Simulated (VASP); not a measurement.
# Density of states of MgO

MgO, cubic, space group Fm3̄m (No. 225); a = 4.194 Å. Calculated in VASP with the r²SCAN functional (a plane-wave cutoff of 520 eV and 19 × 19 × 19 k-points). The cell was relaxed with r²SCAN. Zero is the top of the valence band.

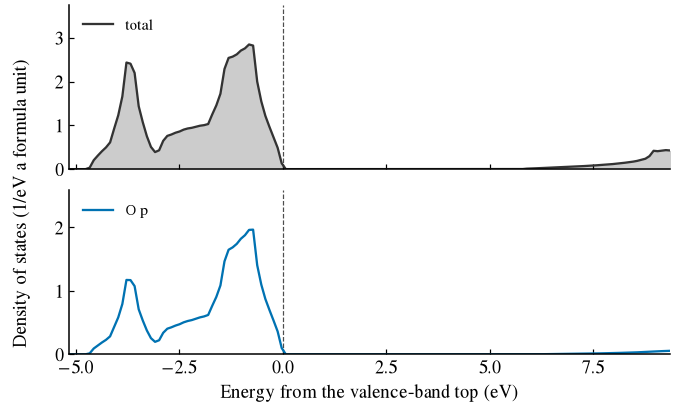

On the mesh of the run the filled and the empty states are 5.73 eV apart. From about −4.7 eV up to zero the filled states follow one another without a break and hold 6 electrons a formula unit; taken together they are mostly O p (about 60 %). The run's other 2 electrons a formula unit lie deeper. r²SCAN as a rule gives too small a gap, so the measured one is probably larger. Just above the gap the states are so sparse that the curve seems empty up to about 6.1 eV. Shares are parts of the total, and like the curves by orbital they count only what lies inside spheres round the atoms.

Run time: 2.7 min on 2 MPI ranks of AMD EPYC 7R43 (Zen 3), shared host (VASP, SCF and DOS, r2SCAN, MgO, 2 atoms, k-mesh 19×19×19, cutoff 520 eV).
